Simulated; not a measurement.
# Atoms in ZrCl₄

ZrCl₄, monoclinic, space group P2/c (No. 13), with a = 6.143 Å, b = 7.150 Å, c = 6.074 Å and β = 109.1°. The picture shows the structure after relaxing cell and atoms with LDA.

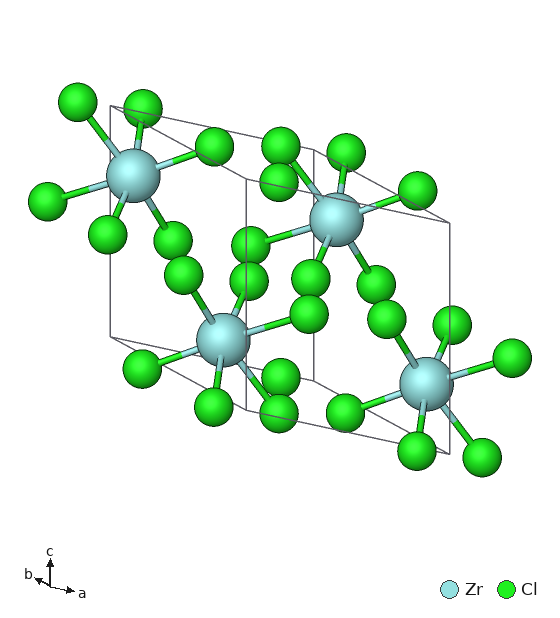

The frame is the conventional cell. Atoms beyond the cell are drawn where they complete the neighbours of those inside.

Around each Zr lie six Cl, two at 2.31 Å and four at 2.47–2.62 Å. The bonds drawn link the atoms into chains.

The conventional cell holds 2 formula units in 252.1 Å³, which makes a density of 3.07 g/cm³. Whether ZrCl₄ takes this structure at room conditions isn't tested here.

Measured cost: 56 s on 1 thread of AMD EPYC 9R45 (Zen 5), shared host (cell relaxation, LDA, ZrCl4, 10 atoms, k-mesh 5×4×5, cutoff 420 eV).
